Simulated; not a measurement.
# The substitutional impurity Hf_Sn in SnO2 (P4_2/mnm) at charge 0, part 2 of 2

Wanted: the geometry of Hf_Sn at charge 0 in SnO2 (P4_2/mnm), and the states that it brings. We take a cell of 72 host atoms with 1 Sn taken out and 1 Hf put in.

Plane-wave PAW DFT, r2SCAN; relaxation and single points of a defect supercell.

So far: The starting structure; Relaxing the atoms, r2SCAN.

### 3. Levels and charges at this geometry

Level of this step: plane-wave PAW DFT, r2SCAN; single point of a neutral defect supercell on the structure relaxed with r2SCAN; PAW set soft_1.

The relaxed structure is kept and the sampling changed to a 2×2×2 shifted mesh. This run also reports how far each state near the gap is spread.

The sampling is now a 2×2×2 shifted mesh.

q0.point/input.yaml reads:

```yaml
crystal:
  checkpoint: "../q0.relax.run"
  host: checkpoint
basis:
  ecutwfc: 500
  xc_grid: 2
hamiltonian:
  xc: r2scan
  pseudopotentials: { kind: paw, paw: { folder: soft_1 } }
kpoints:
  mp_grid: { grid: [2, 2, 2], shift: [0.5, 0.5, 0.5] }
scf:
  occupations: { method: fermi_dirac, width: 0.01 }
  max_iter: 60
output:
  forces: true
  eigenvalues: true
  charged_corrections:
    epsilon: [4.6, 4.6, 4.91]
    static_epsilon: [13.48, 13.48, 10.42]
    defect_position: [0.5, 0.5, 0.666667]
  eigenstates: { localisation: true }
  populations: true
  band_densities: [{ bands: [v1, v1] }, { bands: [c1, c1] }]
  write_density: true
  write_potential: true
  volumetric_format: npy
  elf: true
checkpoint:
  read: "../q0.relax.run"
  write: "../q0.point.run"
  compress: false
  write_wavefunctions: false
  write_every: 100000
```

Command:

```console
> dft run input.yaml --threads 4 --pin off --max-ram 15073MiB --backend cpu --events-out ev --progress --plain --runs-dir out
```

Numbers of over 12 decimals in the logs are rounded to 6 here.

The log of the run:

```text
[...]
crystal.checkpoint: the structure is that of <dir>, a `relax` run, at its step 4: its result, under r2scan at a charge of 0 e; 72 atoms read, 0 with a starting moment; crystal.structure_sha256 for this input is
[...]
Crystal: 72 atoms, lattice volume = 869.415 Å³
Basis set: ecut = 500 eV, 22119 PW (Γ), exchange–correlation on 144×144×144 points (8 copies of the dense FFT grid, shifted against one another)
Bands: 390, of which v1, the nominal top of the filled ones, is band 318 counted from 1 (317 counted from 0)
Symmetry: 1 space group operations
[...]
k-points: 4 of 8 (time reversal used)
[...]
Stability of the state it starts from, as read at its close in the unpolarized treatment: not read negative (Ritz values of 1 − χ₀K, real part plus size of imaginary part, from 1.0 to 1.4, by its mixing steps under no symmetry)
[...]
SCF iter   5: F=-181931.376811 eV  HF=-181931.376811 eV  |F-HF|=2.35e-8  |Δ(HF+E_count)|=   5.15e-8  Δρ=2.80e-6  dr2=5.01e-8  dr2_τ=6.52e-9  ethr=1.57e-11  ⟨swp⟩=13.0  Hψ=11537  notcnv=0
SCF 1 converged in 5 iterations: F = -181931.376811 eV  dr2 = 5.01e-8
[...]
SCF converged after 5 iterations
Free energy (F): -181931.376811 eV
[...]
Internal energy: -181931.376811 eV  (E = F + TS)
E sigma→0 (E₀):  -181931.376811 eV
Fermi energy:    10.445989 eV
[...]
--- Forces (eV/Å), atoms counted from 1 ---
  atom   1  Sn    -0.00141193    -0.00166511    -0.00293427
  atom   2  Sn     0.00078314     0.00615735     0.00496113
  [... 15 atoms left out ...]
  atom  18  O     -0.00067161    -0.00207543     0.00190590
  [... 9 atoms left out ...]
  atom  28  O     -0.00399692     0.00117189    -0.00289477
  [... 5 atoms left out ...]
  atom  34  O     -0.00165682     0.00452080     0.00220524
  [... 10 atoms left out ...]
  atom  45  O      0.00202801    -0.00454820    -0.00275421
  [... 5 atoms left out ...]
  atom  51  O      0.00616485     0.00013160     0.00285907
  [... 1 atom left out ...]
  atom  53  O      0.00349442     0.00343157    -0.00135124
  [... 2 atoms left out ...]
  atom  56  Sn    -0.00231030    -0.00376492    -0.00286657
  [... 5 atoms left out ...]
  atom  62  Sn    -0.00126391    -0.00380578     0.00415101
  [... 5 atoms left out ...]
  atom  68  Hf    -0.00091768     0.00007493    -0.00017834
  [... 2 atoms left out ...]
  atom  71  O      0.00187131     0.00083490    -0.00126626
  [... 1 atom left out ...]
  max |Σ_I F_I| component: 1.77e-3 eV/Å
--- Band table (eV) ---
[...]
[... further k-points left out ...]
--- Löwdin populations: 72 sites ---
  site symbol       q [e]
     0     Sn     12.1433
     1     Sn     12.1417
  [... 15 atoms left out ...]
    17      O      6.8164
  [... 9 atoms left out ...]
    27      O      6.8185
  [... 5 atoms left out ...]
    33      O      6.8185
  [... 10 atoms left out ...]
    44      O      6.8185
  [... 5 atoms left out ...]
    50      O      6.8185
  [... 1 atom left out ...]
    52      O      6.8636
  [... 2 atoms left out ...]
    55     Sn     12.1361
  [... 5 atoms left out ...]
    61     Sn     12.1361
  [... 5 atoms left out ...]
    67     Hf     24.4164
  [... 2 atoms left out ...]
    70      O      6.8165
  [... 1 atom left out ...]
  spilling = 0.004899 (of n_electrons = 636.000000)
--- Band densities, each state counted as filled ---
  window                                       electrons  max residual (eV)  cut levels
  bands: [v1, v1]                               2.000000             1.4e-9           0
  bands: [c1, c1]                               2.000000             2.4e-4           0
```

The job ended after 3.2 min (4 threads of Arm Neoverse V1, shared host; peak memory 7.4 GiB; 13 min of CPU time).

Under r2SCAN at a 2×2×2 shifted mesh the largest force component on this structure is 0.01 eV/Å.

From eigenstates.tsv, first k-point; energies on the run's zero. The participation number counts the atoms that a state is spread over, of 72; bands count from 0.

```
spin  band  energy (eV)  occupation  participation  largest share on  share
both   312        8.440        2.00           38.0               O18   0.05
both   313        8.446        2.00           39.2               O47   0.04
both   314        8.530        2.00           34.9                O6   0.05
both   315        8.542        2.00           34.4               O53   0.04
both   316        8.554        2.00           48.9               O45   0.03
both   317        8.878        2.00           48.9               O10   0.02
both   318       12.014        0.00           68.5               Sn1   0.02
both   319       13.448        0.00           47.3              Sn26   0.04
both   320       13.469        0.00           39.5              Hf68   0.08
both   321       13.732        0.00           59.0              Sn67   0.04
both   322       14.127        0.00           21.9              Hf68   0.18
```

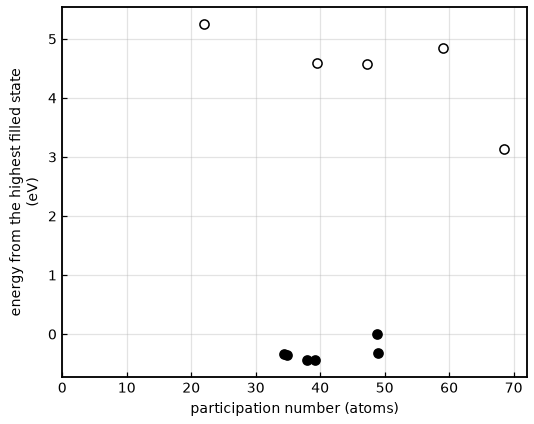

States next to the filling edge at the first k-point: energy against spread. Filled marks are occupied, open marks empty.

Under r2SCAN at the first k-point of a 2×2×2 shifted mesh, the highest filled state is spread over 49 of 72 atoms, and the lowest empty one, 3.14 eV above it, is spread over 69 of 72 atoms.

Valence electrons by atom (Löwdin), nearest atoms first, with the excess over far atoms of the same element, which can also hold differences between inequivalent host sites (the log counts sites from 0):

```
atom  distance from the centre (Å)  electrons  excess
Hf68                          0.01     24.416       -
 O18                          2.07      6.816  -0.047
 O45                          2.08      6.818  -0.045
 O51                          2.08      6.818  -0.045
 O71                          2.08      6.816  -0.047
 O28                          2.08      6.819  -0.045
 O34                          2.08      6.819  -0.045
Sn62                          3.21     12.136  -0.006
```

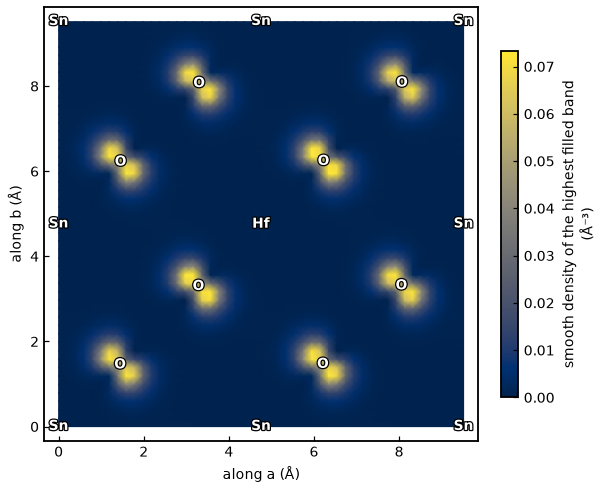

Smooth density of the highest filled band in the ab plane at fractional z = 0.667, through the centre, with atoms of Sn and O and Hf within 0.45 Å of it.

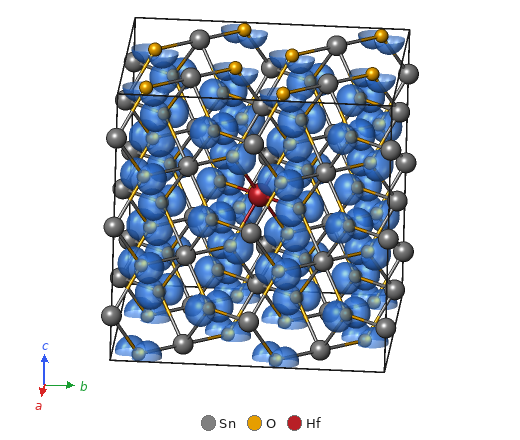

Surface of smooth density of the highest filled band = 0.0075 Å⁻³, which holds about 70 % of the integral of its size.

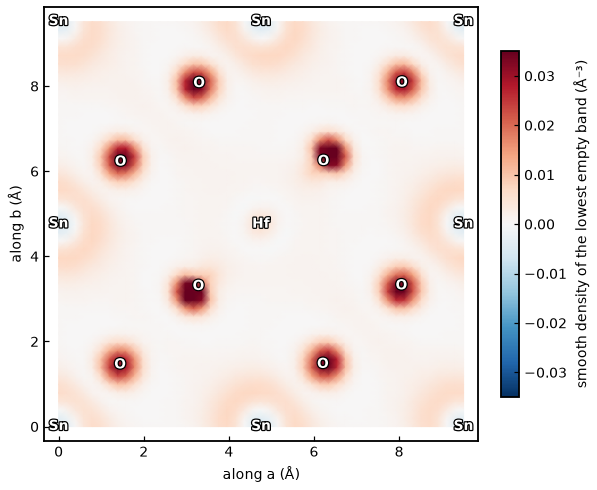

Smooth density of the lowest empty band in the ab plane at fractional z = 0.667, through the centre, with atoms of Sn and O and Hf within 0.45 Å of it.

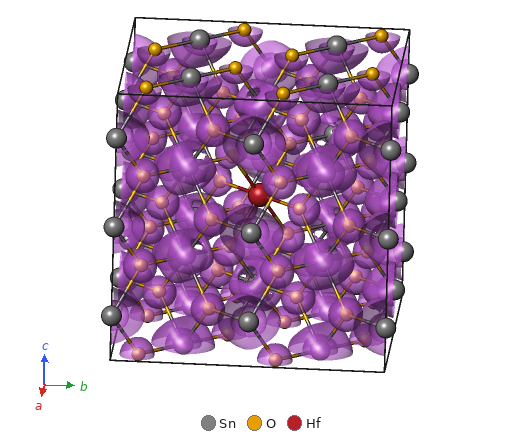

Surfaces of smooth density of the lowest empty band = ±0.0052 Å⁻³, which hold about 50 % of the integral of its size. The two colours are the two signs.

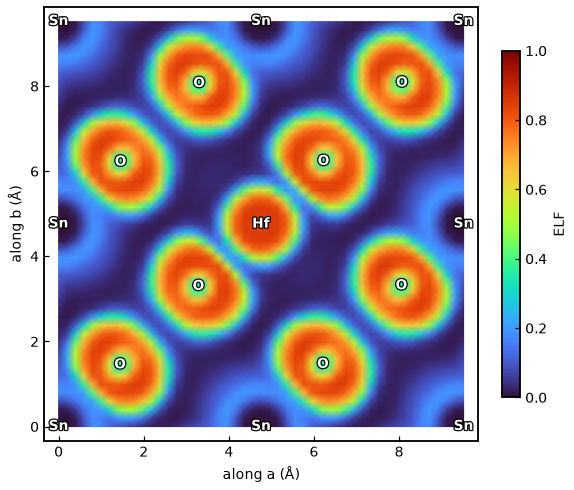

ELF in the ab plane at fractional z = 0.667, through the centre, with atoms of Sn and O and Hf within 0.45 Å of it. It is the smooth field of the valence electrons, not physical close to the nuclei.

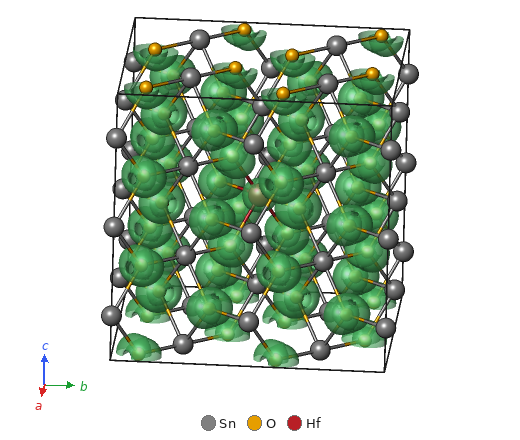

Surface of ELF = 0.78.

### 4. Results

| Item | Value |
| --- | --- |
| charge | 0 |
| total moment | none, the run has no spin polarisation |
| energy gained in the first finished relaxation of this state as set up | 1.58 eV, from the randomly displaced start |
| largest displacement from the ideal sites | 0.02 Å |
| neighbours of Hf68 | O 2.08, O 2.08, O 2.08, O 2.08, O 2.08, O 2.08 Å |
| move of Hf68 off its site | 0.00 Å |
| highest filled state at the first k-point | spread over 49 of 72 atoms |
| lowest empty state at the first k-point | 3.14 eV above it, spread over 69 of 72 atoms |

At charge 0 the cell relaxes by 1.58 eV from its start (a figure that depends in part on that start) in its first finished relaxation; after the last one (r2SCAN) atoms stand up to 0.02 Å from the ideal sites; at the first k-point the highest filled state is spread over 49 of 72 atoms and the lowest empty one lies 3.14 eV above it. place-levels (r2SCAN) holds charge 0 at 0 μB, and puts (+1/0) at 0.00 eV (with band filling) and (0/−1) at 1.81 eV (with band filling) above the valence top, with a gap of 1.80 eV. The energy fell by 1.583 eV from the randomly displaced start; against the sites as typed, O18 ends farthest off, by 0.02 Å, once the mean shift is taken out. What this leaves open: r2SCAN makes the gap too small and tends to spread out bound carriers; spin–orbit coupling, which can matter with heavy atoms, is left out.

[Logs are printed without paths, hosts, clocks, repeated set-up lines and the standing remarks that a program may print on its own settings, such as how far it seeks lower states.]

[Hosts, paths, dates, database ids (printed as entryN), source tags and the programs' standing remarks are cut or masked in the printed files.]

[A defect's name tells the site on which it was built; relaxed atoms can leave that site.]

[For some hosts the program warned that the k-mesh of the response run may be too coarse for force constants and the static dielectric constant; such warnings are not shown here.]
